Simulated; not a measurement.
# Magnetic state of GdPd from several starts

A self-consistent run ends on one state, which hangs on the start. Several orders of GdPd are therefore started and their energies compared.

Program: an electronic-structure code. Level of theory: PBE with U = 6 eV on Gd f; plane-wave spin-polarised DFT, collinear, PAW, self-consistent single point; PAW set soft_1. Results are calculated unless marked as measured.

**1. The structure**

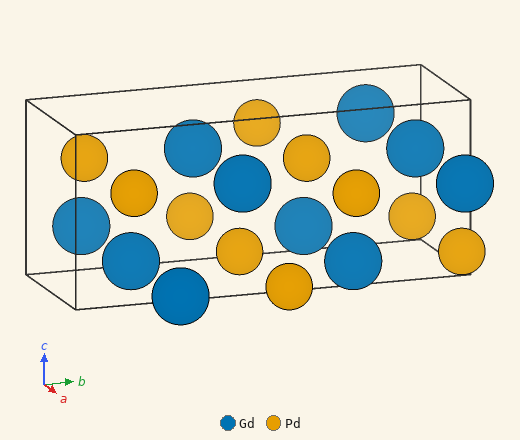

The cell as given, slightly off an axis (gadolinium blue, palladium orange). 2×1×1 cells are drawn. This picture shows the conventional cell, with its axes. Some periodic images of atoms are drawn too.

**2. Run 1 (ferro ++)**

The density is converged from the given moments; the state reached depends on that start.

All moments start parallel, the simplest order.

input.yaml reads:

```yaml
crystal:
  lattice:
    - [1.868, -5.275, 0.0]
    - [1.868, 5.275, 0.0]
    - [0.0, 0.0, 4.548]
  atoms:
    - { symbol: Gd, position: [0.86, 0.14, 0.25], spin: 7.0 }
    - { symbol: Gd, position: [0.14, 0.86, 0.75], spin: 7.0 }
    - { symbol: Pd, position: [0.585, 0.415, 0.25] }
    - { symbol: Pd, position: [0.415, 0.585, 0.75] }
magnetization:
  spin_polarized: true
kpoints:
  mp_grid: { grid: [10, 10, 10] }
hamiltonian:
  xc: pbe
  hubbard:
    sites: [{ species: Gd, l: f, u_eff: 6.0 }]
    projectors: ortho-atomic
  pseudopotentials: { kind: paw, paw: { folder: soft_1 } }
scf:
  occupations: { method: fermi_dirac, width: 0.05 }
  lower_state_search: "off"
checkpoint:
  write: ground.run
  compress: false
  write_wavefunctions: false
  write_every: 100000
```

Command:

```
$ dft run input.yaml --threads 4 --pin off --max-ram 8192MiB --backend cpu --events-out ev --progress --plain --runs-dir out
```

Numbers of over 12 decimals in the logs are rounded to 6 here.

The log of the run:

```text
Engine: dft, aarch64-unknown-linux-gnu
Pseudopotentials: kind: paw
Pseudopotential: Gd, paw, valence charge 18, recommended cutoff 420 eV (normal), soft_1/Gd.paw
Pseudopotential: Pd, paw, valence charge 18, recommended cutoff 420 eV (normal), soft_1/Pd.paw
Functional definition: PBE
  parameter kappa = 0.804
  parameter beta = 0.066725
  exchange = pbe_x(kappa = kappa, mu = beta*pi^2/3)
  correlation = pbe_c(beta = beta)
Crystal: 4 atoms, lattice volume = 89.629 Å³
Basis set: ecut = 420 eV, 1745 PW (Γ)
Bands: 52, of which v1, the nominal top of the filled ones, is band 36 counted from 1 (35 counted from 0)
Symmetry: 8 space group operations
Space group: Cmcm (ITA 63), of the structure as read, at distance tolerance 4.5e-5 Å
Magnetic group: BNS 63.457 (UNI 555), of the structure as read, at distance tolerance 4.5e-5 Å
k-points: 186 of 1000
Non-local potential: Gd, projectors of the file, l = 0: 3, l = 1: 2, l = 2: 2, l = 3: 3
Non-local potential: Pd, projectors of the file, l = 0: 2, l = 1: 2, l = 2: 2, l = 3: 1
PAW form: soft (Blöchl's): semilocal exchange-correlation on the pseudo side does not see the compensation charge
PAW one-centre angular grid: Gd, 590 points (default); XC on 64 Gauss nodes
PAW one-centre angular grid: Pd, 590 points (default); XC on 64 Gauss nodes
Initial density: superposition of atomic densities (chi_scale 0.1, normalization cell, long waves kept (reshape's long-wave potential 0.00 eV rms))
Starting moments: Σ|m| = 14 μB on 2 of 4 sites
Initial wavefunctions: pseudopotential atomic-orbital guess
Functional: x = pbe(κ = 0.804, μ = 0.219515), c = pbe(β = 0.066725)
SCF iter   1: F=—  HF=-32647.339984 eV  |F-HF|=—  |Δ(HF+E_count)|=         —  Δρ=4.74e-1 (↑3.58e-1 ↓4.74e-1)  dr2=1.03e3  dr2_m=8.17e0  M=8.003 μB ∫|m|=8.200 μB  β_m=0.30  ethr=3.10e-3  ⟨swp⟩=6.0  Hψ=63249  notcnv=0  defer=4
preconditioner: auto → Kerker (q_TF=auto, 2.631 Å⁻¹)  [metal: Δε(μ)=0.000 eV  Ē_g=10.624 eV  σ=0.050 eV  W_gap=0.00  n_scr=26 (ndim 8)  ℏωp=28.3 eV  f_vac=0.000  D(μ)=43.10/eV (n_scr^D=1226)]
spin=Collinear: Kerker preconditioning applied to the charge; magnetization (m = ρ↑ − ρ↓) channel mixes plain (no charge-response kernel on spin).
SCF iter   2: F=—  HF=-32675.602709 eV  |F-HF|=—  |Δ(HF+E_count)|=    2.83e1  Δρ=6.04e-1 (↑6.04e-1 ↓3.55e-1)  dr2=7.31e2  dr2_m=1.62e1  M=4.771 μB ∫|m|=4.825 μB  β_m=0.30  ethr=3.10e-3  ⟨swp⟩=9.4  Hψ=72286  notcnv=0  defer=1823
SCF iter   3: F=—  HF=-32604.680179 eV  |F-HF|=—  |Δ(HF+E_count)|=    7.09e1  Δρ=3.09e-1 (↑2.68e-1 ↓3.09e-1)  dr2=4.93e0  dr2_m=6.74e1  M=14.822 μB ∫|m|=14.973 μB  β_m=1.00  ethr=3.10e-3  ⟨swp⟩=7.1  Hψ=75059  notcnv=1  defer=1056
SCF iter   4: F=—  HF=-32596.508264 eV  |F-HF|=—  |Δ(HF+E_count)|=    8.17e0  Δρ=4.04e-2 (↑2.10e-2 ↓4.04e-2)  dr2=2.14e0  dr2_m=2.31e-1  M=14.923 μB ∫|m|=15.128 μB  β_m=1.00  ethr=3.10e-3  ⟨swp⟩=3.4  Hψ=44628  notcnv=0  defer=1140
SCF iter   5: F=—  HF=-32605.334189 eV  |F-HF|=—  |Δ(HF+E_count)|=    8.83e0  Δρ=1.22e-2 (↑1.11e-2 ↓1.22e-2)  dr2=4.47e-1  dr2_m=9.98e-4  M=14.838 μB ∫|m|=15.089 μB  β_m=0.30  ethr=2.97e-3  ⟨swp⟩=2.9  Hψ=37946  notcnv=0  defer=1137
Mixer restart at iter 5: flushing history
spin-set hold released at iteration 5 (site moments contracting): the magnetisation degrees of freedom join the quasi-Newton model from the next iteration; the mixer history was flushed
SCF iter   6: F=—  HF=-32609.946206 eV  |F-HF|=—  |Δ(HF+E_count)|=    4.61e0  Δρ=7.22e-3 (↑7.03e-3 ↓7.22e-3)  dr2=1.83e-1  dr2_m=7.92e-4  M=14.802 μB ∫|m|=15.047 μB  β_m=0.65  ethr=6.21e-4  ⟨swp⟩=2.7  Hψ=38393  notcnv=0  defer=1141
SCF iter   7: F=—  HF=-32614.237413 eV  |F-HF|=—  |Δ(HF+E_count)|=    4.29e0  Δρ=7.09e-3 (↑7.09e-3 ↓3.49e-3)  dr2=7.15e-2  dr2_m=9.33e-3  M=14.672 μB ∫|m|=14.914 μB  β_m=0.56  ethr=2.54e-4  ⟨swp⟩=5.5  Hψ=53451  notcnv=0  defer=1211
SCF iter   8: F=—  HF=-32614.206644 eV  |F-HF|=—  |Δ(HF+E_count)|=   3.08e-2  Δρ=2.12e-3 (↑2.12e-3 ↓1.47e-3)  dr2=9.20e-3  dr2_m=1.50e-3  M=14.676 μB ∫|m|=14.910 μB  β_m=0.78  ethr=9.93e-5  ⟨swp⟩=4.0  Hψ=44858  notcnv=0  defer=1105
SCF iter   9: F=—  HF=-32614.205571 eV  |F-HF|=—  |Δ(HF+E_count)|=   1.07e-3  Δρ=7.15e-4 (↑6.31e-4 ↓7.15e-4)  dr2=2.01e-3  dr2_m=9.44e-5  M=14.663 μB ∫|m|=14.893 μB  β_m=0.89  ethr=1.28e-5  ⟨swp⟩=3.2  Hψ=33940  notcnv=0  defer=1093
SCF iter  10: F=—  HF=-32614.205475 eV  |F-HF|=—  |Δ(HF+E_count)|=   9.60e-5  Δρ=1.94e-4 (↑1.94e-4 ↓1.80e-4)  dr2=1.74e-4  dr2_m=2.99e-6  M=14.653 μB ∫|m|=14.878 μB  β_m=0.95  ethr=2.79e-6  ⟨swp⟩=2.6  Hψ=33261  notcnv=0  defer=1092
SCF iter  11: F=—  HF=-32614.205509 eV  |F-HF|=—  |Δ(HF+E_count)|=   3.42e-5  Δρ=2.72e-4 (↑2.72e-4 ↓2.61e-4)  dr2=3.17e-4  dr2_m=1.45e-6  M=14.650 μB ∫|m|=14.875 μB  β_m=0.76  ethr=2.42e-7  ⟨swp⟩=2.4  Hψ=36193  notcnv=0  defer=1093
SCF iter  12: F=—  HF=-32614.205452 eV  |F-HF|=—  |Δ(HF+E_count)|=   5.70e-5  Δρ=3.31e-5 (↑2.45e-5 ↓3.31e-5)  dr2=4.21e-6  dr2_m=1.91e-7  M=14.648 μB ∫|m|=14.872 μB  β_m=0.88  ethr=2.42e-7  ⟨swp⟩=2.2  Hψ=28379  notcnv=0  defer=1090
SCF iter  13: F=—  HF=-32614.205457 eV  |F-HF|=—  |Δ(HF+E_count)|=   4.76e-6  Δρ=1.09e-5 (↑6.11e-6 ↓1.09e-5)  dr2=4.09e-7  dr2_m=1.76e-8  M=14.647 μB ∫|m|=14.871 μB  β_m=0.94  ethr=5.85e-9  ⟨swp⟩=2.0  Hψ=29635  notcnv=0  defer=1091
SCF iter  14: F=-32614.205457 eV  HF=-32614.205457 eV  |F-HF|=4.34e-9  |Δ(HF+E_count)|=   1.99e-8  Δρ=2.25e-6 (↑2.18e-6 ↓2.25e-6)  dr2=2.22e-8  dr2_m=2.56e-10  M=14.647 μB ∫|m|=14.870 μB  ethr=1.39e-10  ⟨swp⟩=11.3  Hψ=84766  notcnv=0
SCF 1 converged in 14 iterations: F = -32614.205457 eV  dr2 = 2.22e-8
  greatest PAW one-centre occupation: 0.999 electrons in one spin orbital (limit 2), on the Pd atom at site 3 (counted from 0), in its partial waves of l = 0
SCF converged after 14 iterations
Magnetization: 14.6470 μB (43.3235 up, 28.6765 down)
Absolute magnetization: 14.8706 μB (∫|ρ↑−ρ↓|, with the PAW one-centre terms)
Spin contamination: 0.0288 ħ² per cell (⟨S²⟩ above its minimum at these occupations)
Per-site moments (μB) at R_I (Å): [(7.099080, 1.196765625), (7.099080, 1.196765625), (-0.039193, 1.194664), (-0.039193, 1.194664)]
Free energy (F): -32614.205457 eV
Harris-Foulkes:  -32614.205457 eV  (|F-HF|=4.34e-9)
Internal energy: -32614.182614 eV  (E = F + TS)
E sigma→0 (E₀):  -32614.194036 eV
Entropy (-TS):   -0.022843 eV (-5.711 meV/atom)
Fermi energy:    15.849524 eV
--- Per-component energies (eV) ---
  E_band       = -433.779852
  E_kinetic    = 1620.245096
  E_local      = -8638.106164  (includes V_loc(G=0)·N_el)
  E_nonlocal   = 1631.927493
  E_hartree    = 3541.074124
  E_xc         = -713.639407
  E_vxc        = -789.752547  (∫ρ·V_xc dr)
  E_hubbard    = 0.210973  (on-site DFT+U / exact-exchange correction)
  E_vhub       = -41.709700  (the Hubbard potential's part of the band-sum identity)
  E_paw        = -20636.157541  (= ΣΔE_a)
  E_vpaw       = -1298.536525  (= ΣTr[D̂ρ^β])
  E_aug_tail   = 0.000462  (compensation charges beyond the density's cutoff)
  E_ewald      = -9419.737650
  E_smearing   = -0.022843  (= −TS)
  E_closure    = 0.000000  (closes the sum)
  Σ components = -32614.205457   (vs F -32614.205457, Δ=0.00e0)
Occupation matrices written to <dir>
```

It took 43 s on 4 threads of Arm Neoverse V2, shared host; peak memory 1.5 GiB; 2.6 min of CPU time.

Site moment by atom:

```csv
atom,site moment (μB)
Gd1,7.10
Gd2,7.10
Pd3,-0.04
Pd4,-0.04
```

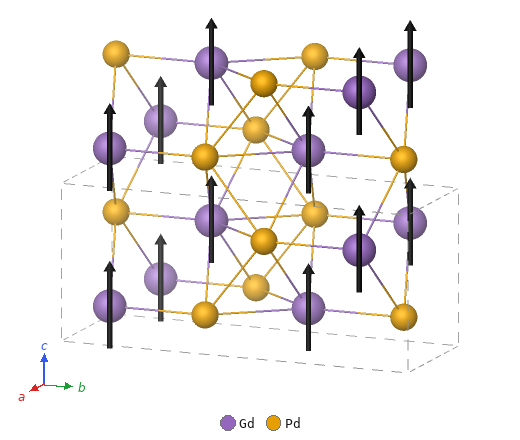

Site moment as arrows, the longest 7.10 μB. Up and down stand for the sign. Arrows give size and sign along the axis of quantisation, drawn up and down the page. 1×1×2 conventional cells are drawn. Some periodic images of atoms are drawn too.

The run ends ferromagnetic, with moments up to 7.10 μB.

**3. Start 2: antiferro q=(1/2,1/2,1/2) +−+−**

Wavevectors q are in fractions of the reciprocal vectors of the first cell as typed.

Opposed moments come next; the k mesh has the same density, so that energies compare.

This order needs a doubled cell of 8 atoms.

input.yaml, the sections that differ from step 2:

```yaml
crystal:
  lattice:
    - [3.736, -10.55, 0.0]
    - [3.736, 0.0, 0.0]
    - [1.868, -5.275, 4.548]
  atoms:
    - { symbol: Gd, position: [0.235, 0.14, 0.25], spin: 7.0 }
    - { symbol: Gd, position: [0.735, 0.14, 0.25], spin: -7.0 }
    - { symbol: Gd, position: [0.265, 0.86, 0.75], spin: 7.0 }
    - { symbol: Gd, position: [0.765, 0.86, 0.75], spin: -7.0 }
    - { symbol: Pd, position: [0.96, 0.415, 0.25] }
    - { symbol: Pd, position: [0.46, 0.415, 0.25] }
    - { symbol: Pd, position: [0.54, 0.585, 0.75] }
    - { symbol: Pd, position: [0.04, 0.585, 0.75] }
kpoints:
  mp_grid: { grid: [5, 10, 10] }
# magnetization, hamiltonian, scf, checkpoint: as in step 2
```

The log of the run:

```text
[...]
Crystal: 8 atoms, lattice volume = 179.259 Å³
Basis set: ecut = 420 eV, 3485 PW (Γ)
Bands: 104, of which v1, the nominal top of the filled ones, is band 72 counted from 1 (71 counted from 0)
Symmetry: 4 space group operations
[...]
k-points: 141 of 500
[...]
Starting moments: Σ|m| = 28 μB on 4 of 8 sites
Starting magnetic order: antiferromagnet; a translation exchanges its spin sublattices: spin-degenerate at every k-point
[...]
the translation (0.5, 0, 0) carries every atom to within crystal.symmetry.tolerance of an atom of its element with the starting moment reversed, but both spin channels are solved: the dense FFT box has an odd point count along it
SCF iter   1: F=—  HF=-65295.071861 eV  |F-HF|=—  |Δ(HF+E_count)|=         —  Δρ=4.26e-1 (↑4.26e-1 ↓4.26e-1)  dr2=2.09e3  dr2_m=1.80e1  M=0.000 μB ∫|m|=15.876 μB  β_m=0.30  ethr=3.10e-3  ⟨swp⟩=5.7  Hψ=94691  notcnv=0  defer=1819
[...]
SCF iter  14: F=-65228.389641 eV  HF=-65228.389641 eV  |F-HF|=5.40e-9  |Δ(HF+E_count)|=   7.80e-8  Δρ=2.18e-6 (↑2.18e-6 ↓2.17e-6)  dr2=3.42e-8  dr2_m=2.57e-10  M=0.000 μB ∫|m|=29.237 μB  ethr=6.94e-11  ⟨swp⟩=12.5  Hψ=163722  notcnv=0
SCF 1 converged in 14 iterations: F = -65228.389641 eV  dr2 = 3.42e-8
[...]
SCF converged after 14 iterations
Magnetization: 0.0000 μB (72.0000 up, 72.0000 down)
Absolute magnetization: 29.2497 μB (∫|ρ↑−ρ↓|, with the PAW one-centre terms)
[...]
Per-site moments (μB) at R_I (Å): [(7.077536, 1.196766), (-7.077536, 1.196766), (7.077536, 1.196766), (-7.077536, 1.196765625), (-0.00470436, 1.194664), (0.00470439, 1.194664), (-0.00470436, 1.194664), (0.00470439, 1.194664)]
Free energy (F): -65228.389641 eV
[...]
Internal energy: -65228.351175 eV  (E = F + TS)
E sigma→0 (E₀):  -65228.370408 eV
Entropy (-TS):   -0.038466 eV (-4.808 meV/atom)
Fermi energy:    15.831059 eV
[...]
Occupation matrices written to <dir>
```

Wall time 2.4 min (4 threads); peak memory 4 GiB; 9.4 min of CPU time.

Site moment by atom:

```csv
atom,site moment (μB)
Gd1,7.08
Gd2,-7.08
Gd3,7.08
Gd4,-7.08
Pd5,0.00
Pd6,0.00
Pd7,0.00
Pd8,0.00
```

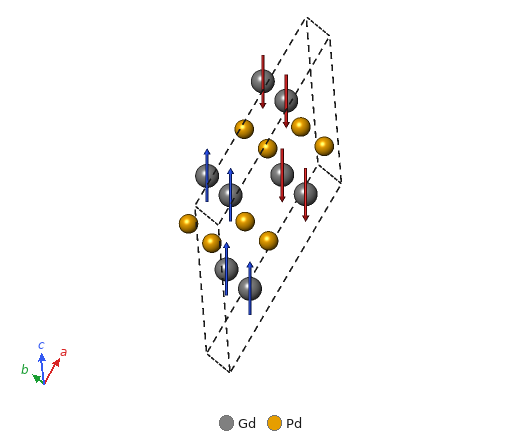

Site moment as arrows, the longest 7.08 μB. Up and down stand for the sign. Arrows give size and sign along the axis of quantisation, drawn up and down the page. The two directions have two colours. 1×2×1 cells are drawn.

The run ends antiferromagnetic, with moments up to 7.08 μB, 2.66 meV an atom above the first run in free energy.

**4. Order 3, typed as antiferro q=(0,1/2,0) +−−+**

The density is converged from the given moments; the state reached depends on that start.

This order needs a doubled cell of 8 atoms.

This run holds the same structure in another cell (a 11.192 → 5.596 Å, b 3.736 → 11.192 Å, c 7.211 → 4.548 Å, α 75.0 → 90.0°, β 39.1 → 90.0°, γ 70.5 → 141.0°).

input.yaml, the sections that differ from step 3:

```yaml
crystal:
  lattice:
    - [1.868, -5.275, 0.0]
    - [3.736, 10.55, 0.0]
    - [0.0, 0.0, 4.548]
  atoms:
    - { symbol: Gd, position: [0.86, 0.07, 0.25], spin: 7.0 }
    - { symbol: Gd, position: [0.86, 0.57, 0.25], spin: -7.0 }
    - { symbol: Gd, position: [0.14, 0.43, 0.75], spin: -7.0 }
    - { symbol: Gd, position: [0.14, 0.93, 0.75], spin: 7.0 }
    - { symbol: Pd, position: [0.585, 0.2075, 0.25] }
    - { symbol: Pd, position: [0.585, 0.7075, 0.25] }
    - { symbol: Pd, position: [0.415, 0.2925, 0.75] }
    - { symbol: Pd, position: [0.415, 0.7925, 0.75] }
kpoints:
  mp_grid: { grid: [10, 5, 10] }
# magnetization, hamiltonian, scf, checkpoint: as in step 3
```

The log of the run:

```text
[...]
Crystal: 8 atoms, lattice volume = 179.259 Å³
Basis set: ecut = 420 eV, 3497 PW (Γ)
Bands: 104, of which v1, the nominal top of the filled ones, is band 72 counted from 1 (71 counted from 0)
Symmetry: 4 space group operations
[...]
k-points: 156 of 500
[...]
Starting moments: Σ|m| = 28 μB on 4 of 8 sites
[...]
Per-site moments (μB) at R_I (Å): [(7.072428, 1.196765625), (-7.072427, 1.196766), (-7.072427, 1.196765625), (7.072428, 1.196766), (-0.00957181, 1.194664), (0.00957179, 1.194664), (0.00957179, 1.194664), (-0.00957181, 1.194664)]
Free energy (F): -65228.380194 eV
[...]
Internal energy: -65228.341960 eV  (E = F + TS)
E sigma→0 (E₀):  -65228.361077 eV
Entropy (-TS):   -0.038234 eV (-4.779 meV/atom)
Fermi energy:    15.842991 eV
[...]
Occupation matrices written to <dir>
[key lines of the parts left out:]
SCF converged after 14 iterations
Magnetization: 0.0000 μB (72.0000 up, 72.0000 down)
```

Elapsed: 2.5 min, on 4 threads; peak memory 4.3 GiB.

Site moment by atom:

```csv
atom,site moment (μB)
Gd1,7.07
Gd2,-7.07
Gd3,-7.07
Gd4,7.07
Pd5,-0.01
Pd6,0.01
Pd7,0.01
Pd8,-0.01
```

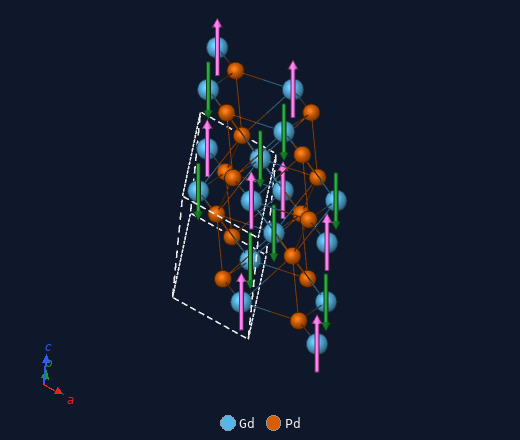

Site moment as arrows, the longest 7.07 μB. Up and down stand for the sign. Arrows give size and sign along the axis of quantisation, drawn up and down the page. The two directions have two colours. 2×1×2 cells are drawn.

The run ends antiferromagnetic, with moments up to 7.07 μB, 3.84 meV an atom above the first run in free energy.

[end of part 1 of 2]

[Logs and program files are shortened in this print: banners, set-up blocks, solver, clock and traceback lines can be left out without a mark of their own.]

[Logs are printed without paths, hosts, clocks, repeated set-up lines and the standing remarks that a program may print on its own settings, such as how far it seeks lower states.]

[Hosts, paths, dates, database ids (printed as entryN), source tags and the programs' standing remarks are cut or masked in the printed files.]

[Where a cell is said to come from a database of computed structures, the database is the Materials Project.]
